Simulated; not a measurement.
**Geometry relaxation of Al16P16F (charge −1) (part 1 of 3)**

System: Al16P16F (defect cell, 33 atoms in the cell, total charge −1).
Method: DFT PBEsol, scalar-relativistic, plane waves, PAW, no spin polarisation.

The structure derives from a Materials Project entry. It belongs to a series of runs on one base structure; here: F interstitial, charge -1, atoms relaxed.

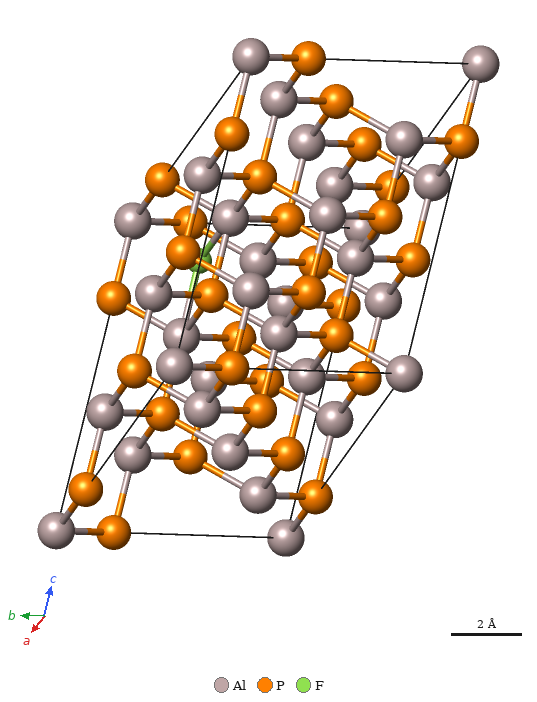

The structure as given in the input (ball-and-stick view of the cell of the calculation, seen at an oblique angle). An atom can appear more than once, as a periodic image.

## Input
```yaml
crystal:
  lattice:
    - [-5.4711284545, 5.4711284545, -5.4711284545]
    - [5.4711284545, -5.4711284545, -5.4711284545]
    - [-5.4711284545, -5.4711284545, 5.4711284545]
  atoms:
    - { symbol: Al, position: [0.5, 0.25, 0.25] }
    - { symbol: Al, position: [0.25, 0.25, 0.5] }
    - { symbol: Al, position: [0.0, 0.25, 0.75] }
    - { symbol: Al, position: [0.75, 0.0, 0.25] }
    - { symbol: Al, position: [0.75, 0.25, 0.0] }
    - { symbol: Al, position: [0.5, 0.0, 0.5] }
    - { symbol: Al, position: [0.25, 0.0, 0.75] }
    - { symbol: Al, position: [0.0, 0.75, 0.25] }
    - { symbol: Al, position: [1.0, 1.0, 1.0] }
    - { symbol: Al, position: [0.75, 0.75, 0.5] }
    - { symbol: Al, position: [0.5, 0.75, 0.75] }
    - { symbol: Al, position: [0.25, 0.5, 0.25] }
    - { symbol: Al, position: [0.25, 0.75, 0.0] }
    - { symbol: Al, position: [0.0, 0.5, 0.5] }
    - { symbol: Al, position: [0.75, 0.5, 0.75] }
    - { symbol: Al, position: [0.5, 0.5, 0.0] }
    - { symbol: P, position: [0.5, 0.0, 0.25] }
    - { symbol: P, position: [0.25, 0.0, 0.5] }
    - { symbol: P, position: [0.0, 0.0, 0.75] }
    - { symbol: P, position: [0.75, 0.75, 0.25] }
    - { symbol: P, position: [0.75, 0.0, 0.0] }
    - { symbol: P, position: [0.5, 0.75, 0.5] }
    - { symbol: P, position: [0.25, 0.75, 0.75] }
    - { symbol: P, position: [0.0, 0.5, 0.25] }
    - { symbol: P, position: [0.0, 0.75, 0.0] }
    - { symbol: P, position: [0.75, 0.5, 0.5] }
    - { symbol: P, position: [0.5, 0.5, 0.75] }
    - { symbol: P, position: [0.25, 0.25, 0.25] }
    - { symbol: P, position: [0.25, 0.5, 0.0] }
    - { symbol: P, position: [0.0, 0.25, 0.5] }
    - { symbol: P, position: [0.75, 0.25, 0.75] }
    - { symbol: P, position: [0.5, 0.25, 0.0] }
    - { symbol: F, position: [0.7408181686, 0.7579939678, 0.7393219972] }
total_charge: -1
basis:
  ecutwfc: 420
  xc_grid: 2
kpoints:
  mp_grid: { grid: [2, 2, 2], shift: [0.5, 0.5, 0.5] }
hamiltonian:
  xc: pbesol
scf:
  occupations: { method: gaussian, width: 0.02 }
output:
  forces: true
  stress: false
  eigenvalues: true
  write_density: true
  write_potential: true
  elf: true
  volumetric_format: npy
relax:
  adjacent_minimum: "off"
  f_tol: 0.02
  max_steps: 60
```

Command:
```bash
dft run input.yaml --threads 4 --pin off --max-ram 10240MiB --backend cpu --events-out ev --progress --plain --runs-dir out
```

## Output
```
Engine: dft, aarch64-unknown-linux-gnu
Pseudopotentials: kind: paw
Pseudopotential: Al, paw, valence charge 3, recommended cutoff 420 eV (normal), Al.paw
Pseudopotential: P, paw, valence charge 5, recommended cutoff 420 eV (normal), P.paw
Pseudopotential: F, paw, valence charge 7, recommended cutoff 420 eV (normal), F.paw
Functional definition: PBEsol
  exchange = pbesol_x
  correlation = pbesol_c
Crystal: 33 atoms, lattice volume = 655.075 Å³
Basis set: ecut = 420 eV, 12839 PW (Γ), exchange–correlation on 128×128×128 points (8 copies of the dense FFT grid, shifted against one another)
Bands: 101, of which v1, the nominal top of the filled ones, is band 68 counted from 1 (67 counted from 0)
Symmetry: 1 space group operations
Space group: P1 (ITA 1), of the structure as read, at distance tolerance 8.7e-5 Å
k-points: 4 of 8 (time reversal used)
Non-local potential: Al, projectors of the file, l = 0: 2, l = 1: 2, l = 2: 1
Non-local potential: P, projectors of the file, l = 0: 2, l = 1: 2, l = 2: 2
Non-local potential: F, projectors of the file, l = 0: 2, l = 1: 2, l = 2: 1
PAW form: soft (Blöchl's): semilocal exchange-correlation on the pseudo side does not see the compensation charge
PAW frozen core: Al, regenerated for the run's functional, and the local potential with it (the file was generated under x = pbe(κ = 0.804, μ = 0.2195149727645171), c = pbe(β = 0.06672455060314922))
PAW frozen core: P, regenerated for the run's functional, and the local potential with it (the file was generated under x = pbe(κ = 0.804, μ = 0.2195149727645171), c = pbe(β = 0.06672455060314922))
PAW frozen core: F, regenerated for the run's functional, and the local potential with it (the file was generated under x = pbe(κ = 0.804, μ = 0.2195149727645171), c = pbe(β = 0.06672455060314922))
PAW one-centre angular grid: Al, 110 points (default); XC on 64 Gauss nodes
PAW one-centre angular grid: P, 110 points (default); XC on 64 Gauss nodes
PAW one-centre angular grid: F, 110 points (default); XC on 64 Gauss nodes
Initial density: superposition of atomic densities (neutral atoms scaled as one to the charged cell's electrons: chi_scale 0, normalization atom), corrected by the library's trained network
Initial wavefunctions: pseudopotential atomic-orbital guess
Functional: x = pbesol(κ = 0.804, μ = 0.12345679012345678), c = pbesol(β = 0.046)
SCF iter   1: F=—  HF=-21045.902288 eV  |F-HF|=—  |Δ(HF+E_count)|=         —  Δρ=1.06e-2  dr2=8.27e-1  ethr=1.77e-3  ⟨swp⟩=9.0  Hψ=2258  notcnv=0  defer=45
preconditioner: auto → Resta (q_TF=auto, 2.099 Å⁻¹)  ε∞=5.0  [insulator: Δε(μ)=1.932 eV  Ē_g=8.381 eV  σ=0.020 eV  W_gap=1.00  n_scr=86 (ndim 8)  ℏωp=16.8 eV  f_vac=0.000  D(μ)=0.00/eV (n_scr^D=0)  ε∞_Penn≈5.0]
SCF iter   2: F=—  HF=-21045.723099 eV  |F-HF|=—  |Δ(HF+E_count)|=   1.79e-1  Δρ=4.65e-3  dr2=1.17e-1  ethr=6.08e-4  ⟨swp⟩=2.2  Hψ=776  notcnv=0  defer=90
SCF iter   3: F=—  HF=-21045.700683 eV  |F-HF|=—  |Δ(HF+E_count)|=   2.24e-2  Δρ=1.51e-3  dr2=2.89e-2  ethr=8.58e-5  ⟨swp⟩=2.2  Hψ=601  notcnv=0  defer=104
SCF iter   4: F=—  HF=-21045.697240 eV  |F-HF|=—  |Δ(HF+E_count)|=   3.44e-3  Δρ=7.36e-4  dr2=7.62e-3  ethr=2.12e-5  ⟨swp⟩=2.0  Hψ=418  notcnv=0  defer=104
SCF iter   5: F=—  HF=-21045.696603 eV  |F-HF|=—  |Δ(HF+E_count)|=   6.37e-4  Δρ=1.66e-4  dr2=3.78e-4  ethr=5.60e-6  ⟨swp⟩=3.0  Hψ=580  notcnv=0  defer=104
SCF iter   6: F=—  HF=-21045.696636 eV  |F-HF|=—  |Δ(HF+E_count)|=   3.31e-5  Δρ=2.70e-5  dr2=1.03e-5  ethr=2.78e-7  ⟨swp⟩=2.2  Hψ=504  notcnv=0  defer=104
SCF iter   7: F=-21045.696637 eV  HF=-21045.696637 eV  |F-HF|=1.42e-8  |Δ(HF+E_count)|=   7.21e-7  Δρ=3.69e-6  dr2=1.03e-7  ethr=7.35e-9  ⟨swp⟩=22.8  Hψ=4536  notcnv=0
SCF 1 converged in 7 iterations: F = -21045.696637 eV  dr2 = 1.03e-7
  Residual-converged pass: ⟨swp⟩=1.0  Hψ=420  notcnv=0  max |occ|·‖R‖ = 6.9e-9 eV (tolerance 1.0e-8 eV)  dr2=1.03e-7  dr2_onsite=2.52e-9  max |Δocc| = 0.0e0
  greatest PAW one-centre occupation: 0.934 electrons in one spin orbital (limit 2), on the F atom at site 32 (counted from 0), in its partial waves of l = 0
relax step   1: F+E_penalty+E_count = -21045.69663668 eV  Δ(F+E_penalty+E_count) = +0.000e0 eV  max|allowed force component| = 1.250e0 eV/Å  Δτ_max = 0.0000 Å  (7 SCF iters, dr2 threshold 1.00e-5 eV, accepted)
Initial density: handed on by an earlier stage of this run
Initial wavefunctions: those handed on with the density
iter 1 solved again at ethr=3.06e-4 eV; its pass at ethr=3.10e-3 eV (dr2=4.16e-1 eV) is discarded
SCF iter   1: F=—  HF=-21046.353818 eV  |F-HF|=—  |Δ(HF+E_count)|=         —  Δρ=7.82e-3  dr2=4.18e-1  ethr=3.06e-4  ⟨swp⟩=2.0  Hψ=1520  notcnv=0  defer=104
preconditioner: auto → Resta (q_TF=auto, 2.099 Å⁻¹)  ε∞=4.9  [insulator: Δε(μ)=2.222 eV  Ē_g=8.485 eV  σ=0.020 eV  W_gap=1.00  n_scr=86 (ndim 8)  ℏωp=16.8 eV  f_vac=0.000  D(μ)=0.00/eV (n_scr^D=0)  ε∞_Penn≈4.9]
SCF iter   2: F=—  HF=-21046.244877 eV  |F-HF|=—  |Δ(HF+E_count)|=   1.09e-1  Δρ=3.73e-3  dr2=7.39e-2  ethr=3.06e-4  ⟨swp⟩=2.2  Hψ=603  notcnv=0  defer=104
SCF iter   3: F=—  HF=-21046.225380 eV  |F-HF|=—  |Δ(HF+E_count)|=   1.95e-2  Δρ=2.07e-3  dr2=2.20e-2  ethr=5.43e-5  ⟨swp⟩=2.2  Hψ=782  notcnv=0  defer=104
SCF iter   4: F=—  HF=-21046.220188 eV  |F-HF|=—  |Δ(HF+E_count)|=   5.19e-3  Δρ=4.44e-4  dr2=8.89e-4  ethr=1.62e-5  ⟨swp⟩=2.2  Hψ=601  notcnv=0  defer=104
SCF iter   5: F=—  HF=-21046.220067 eV  |F-HF|=—  |Δ(HF+E_count)|=   1.21e-4  Δρ=7.27e-5  dr2=3.96e-5  ethr=6.54e-7  ⟨swp⟩=2.0  Hψ=572  notcnv=0  defer=104
SCF iter   6: F=-21046.220069 eV  HF=-21046.220069 eV  |F-HF|=2.10e-7  |Δ(HF+E_count)|=   2.25e-6  Δρ=2.04e-5  dr2=3.51e-6  ethr=2.91e-8  ⟨swp⟩=23.8  Hψ=4632  notcnv=0
SCF 2 converged in 6 iterations: F = -21046.220069 eV  dr2 = 3.51e-6
  greatest PAW one-centre occupation: 0.933 electrons in one spin orbital (limit 2), on the F atom at site 32 (counted from 0), in its partial waves of l = 0
relax step   2: F+E_penalty+E_count = -21046.22006922 eV  Δ(F+E_penalty+E_count) = -5.234e-1 eV  max|allowed force component| = 3.996e-1 eV/Å  Δτ_max = 0.1193 Å  (6 SCF iters, dr2 threshold 9.76e-5 eV, accepted)
SCF iter   1: F=—  HF=-21046.313324 eV  |F-HF|=—  |Δ(HF+E_count)|=         —  Δρ=2.22e-3  dr2=4.50e-2  ethr=6.64e-4  ⟨swp⟩=5.0  Hψ=895  notcnv=0  defer=104
preconditioner: auto → Resta (q_TF=auto, 2.099 Å⁻¹)  ε∞=4.9  [insulator: Δε(μ)=2.237 eV  Ē_g=8.526 eV  σ=0.020 eV  W_gap=1.00  n_scr=86 (ndim 8)  ℏωp=16.8 eV  f_vac=0.000  D(μ)=0.00/eV (n_scr^D=0)  ε∞_Penn≈4.9]
SCF iter   2: F=—  HF=-21046.302302 eV  |F-HF|=—  |Δ(HF+E_count)|=   1.10e-2  Δρ=1.31e-3  dr2=1.04e-2  ethr=3.31e-5  ⟨swp⟩=2.8  Hψ=774  notcnv=0  defer=104
SCF iter   3: F=—  HF=-21046.300021 eV  |F-HF|=—  |Δ(HF+E_count)|=   2.28e-3  Δρ=7.17e-4  dr2=3.55e-3  ethr=7.68e-6  ⟨swp⟩=2.0  Hψ=569  notcnv=0  defer=104
SCF iter   4: F=—  HF=-21046.299309 eV  |F-HF|=—  |Δ(HF+E_count)|=   7.11e-4  Δρ=1.26e-4  dr2=1.08e-4  ethr=2.61e-6  ⟨swp⟩=2.0  Hψ=571  notcnv=0  defer=104
SCF iter   5: F=-21046.299304 eV  HF=-21046.299303 eV  |F-HF|=2.95e-7  |Δ(HF+E_count)|=   5.88e-6  Δρ=2.28e-5  dr2=3.96e-6  ethr=7.34e-9  ⟨swp⟩=21.2  Hψ=4334  notcnv=0
SCF 3 converged in 5 iterations: F = -21046.299304 eV  dr2 = 3.96e-6
relax step   3: F+E_penalty+E_count = -21046.29930367 eV  Δ(F+E_penalty+E_count) = -7.923e-2 eV  max|allowed force component| = 1.421e-1 eV/Å  Δτ_max = 0.0668 Å  (5 SCF iters, dr2 threshold 9.98e-6 eV, accepted)
SCF iter   1: F=—  HF=-21046.352317 eV  |F-HF|=—  |Δ(HF+E_count)|=         —  Δρ=4.19e-3  dr2=1.19e-1  ethr=1.90e-4  ⟨swp⟩=4.2  Hψ=865  notcnv=0  defer=104
preconditioner: auto → Resta (q_TF=auto, 2.099 Å⁻¹)  ε∞=4.9  [insulator: Δε(μ)=2.225 eV  Ē_g=8.537 eV  σ=0.020 eV  W_gap=1.00  n_scr=86 (ndim 8)  ℏωp=16.8 eV  f_vac=0.000  D(μ)=0.00/eV (n_scr^D=0)  ε∞_Penn≈4.9]
SCF iter   2: F=—  HF=-21046.316030 eV  |F-HF|=—  |Δ(HF+E_count)|=   3.63e-2  Δρ=1.81e-3  dr2=2.10e-2  ethr=8.76e-5  ⟨swp⟩=2.2  Hψ=772  notcnv=0  defer=104
SCF iter   3: F=—  HF=-21046.308500 eV  |F-HF|=—  |Δ(HF+E_count)|=   7.53e-3  Δρ=4.67e-4  dr2=9.29e-4  ethr=1.54e-5  ⟨swp⟩=2.2  Hψ=605  notcnv=0  defer=104
SCF iter   4: F=—  HF=-21046.308502 eV  |F-HF|=—  |Δ(HF+E_count)|=   1.92e-6  Δρ=2.44e-4  dr2=2.47e-4  ethr=6.83e-7  ⟨swp⟩=2.0  Hψ=572  notcnv=0  defer=104
SCF iter   5: F=—  HF=-21046.308454 eV  |F-HF|=—  |Δ(HF+E_count)|=   4.84e-5  Δρ=3.70e-5  dr2=9.06e-6  ethr=1.81e-7  ⟨swp⟩=2.0  Hψ=570  notcnv=0  defer=104
SCF iter   6: F=-21046.308456 eV  HF=-21046.308456 eV  |F-HF|=1.17e-7  |Δ(HF+E_count)|=   1.59e-6  Δρ=1.06e-5  dr2=9.20e-7  ethr=1.52e-9  ⟨swp⟩=21.8  Hψ=3994  notcnv=0
SCF 4 converged in 6 iterations: F = -21046.308456 eV  dr2 = 9.20e-7
  Residual-converged pass: ⟨swp⟩=1.2  Hψ=421  notcnv=0  max |occ|·‖R‖ = 7.1e-9 eV (tolerance 1.0e-8 eV)  dr2=9.20e-7  dr2_onsite=1.53e-8  max |Δocc| = 0.0e0
relax step   4: F+E_penalty+E_count = -21046.30845574 eV  Δ(F+E_penalty+E_count) = -9.152e-3 eV  max|allowed force component| = 4.336e-2 eV/Å  Δτ_max = 0.0648 Å  (6 SCF iters, dr2 threshold 2.06e-6 eV, accepted)
SCF iter   1: F=—  HF=-21046.313726 eV  |F-HF|=—  |Δ(HF+E_count)|=         —  Δρ=1.19e-3  dr2=8.69e-3  ethr=1.40e-4  ⟨swp⟩=3.2  Hψ=844  notcnv=0  defer=104
preconditioner: auto → Resta (q_TF=auto, 2.099 Å⁻¹)  ε∞=4.9  [insulator: Δε(μ)=2.227 eV  Ē_g=8.535 eV  σ=0.020 eV  W_gap=1.00  n_scr=86 (ndim 8)  ℏωp=16.8 eV  f_vac=0.000  D(μ)=0.00/eV (n_scr^D=0)  ε∞_Penn≈4.9]
SCF iter   2: F=—  HF=-21046.311090 eV  |F-HF|=—  |Δ(HF+E_count)|=   2.64e-3  Δρ=5.30e-4  dr2=1.65e-3  ethr=6.39e-6  ⟨swp⟩=2.0  Hψ=752  notcnv=0  defer=104
SCF iter   3: F=—  HF=-21046.310523 eV  |F-HF|=—  |Δ(HF+E_count)|=   5.67e-4  Δρ=8.59e-5  dr2=3.51e-5  ethr=1.21e-6  ⟨swp⟩=2.0  Hψ=579  notcnv=0  defer=104
SCF iter   4: F=—  HF=-21046.310674 eV  |F-HF|=—  |Δ(HF+E_count)|=   1.51e-4  Δρ=1.29e-5  dr2=1.27e-6  ethr=2.58e-8  ⟨swp⟩=2.0  Hψ=504  notcnv=0  defer=104
SCF iter   5: F=—  HF=-21046.310674 eV  |F-HF|=—  |Δ(HF+E_count)|=   2.87e-7  Δρ=8.48e-6  dr2=3.50e-7  ethr=7.35e-11  ⟨swp⟩=19.5  Hψ=3807  notcnv=0
SCF iter   6: F=—  HF=-21046.310674 eV  |F-HF|=—  |Δ(HF+E_count)|=   3.56e-9  Δρ=5.33e-6  dr2=1.23e-7  ethr=7.35e-11  ⟨swp⟩=10.0  Hψ=2442  notcnv=0
SCF iter   7: F=-21046.310674 eV  HF=-21046.310674 eV  |F-HF|=1.00e-9  |Δ(HF+E_count)|=   1.64e-8  Δρ=9.90e-7  dr2=6.68e-9  ethr=7.35e-11  ⟨swp⟩=9.0  Hψ=2288  notcnv=0
SCF 5 converged in 7 iterations: F = -21046.310674 eV  dr2 = 6.68e-9
relax step   5: F+E_penalty+E_count = -21046.31067446 eV  Δ(F+E_penalty+E_count) = -2.219e-3 eV  max|allowed force component| = 7.599e-3 eV/Å  Δτ_max = 0.0263 Å  (7 SCF iters, accepted)
```

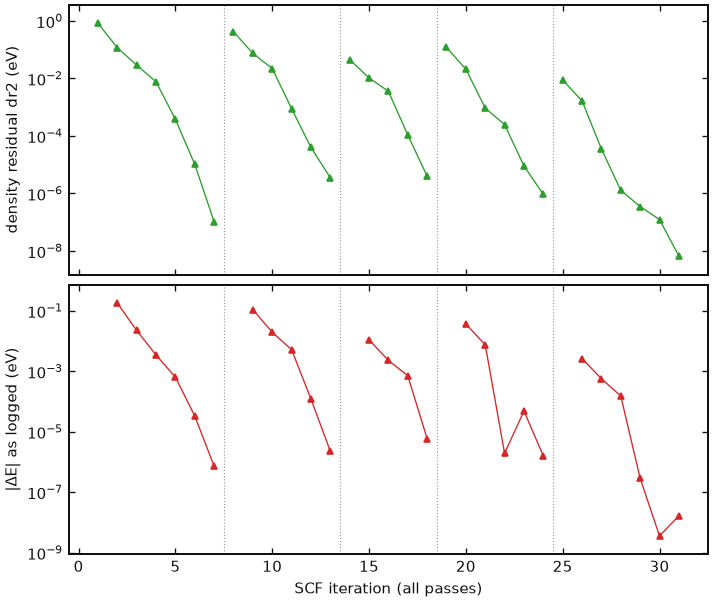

Convergence of the self-consistent field: density residual dr2 and size of the energy change against the SCF iteration. The dotted lines part the SCF passes of the relaxation: geometry steps, rejected trials and re-solves on a re-selected basis. The 5 passes take 5 to 7 iterations each, 31 in all.

A run of the PBEsol relaxation behind this (33 atoms in its input) took 19 s (wall time) on 4 threads of AMD EPYC 9R45 (Zen 5), with a peak memory of 1.6 GiB. The host was shared with other jobs. The program was a development build.
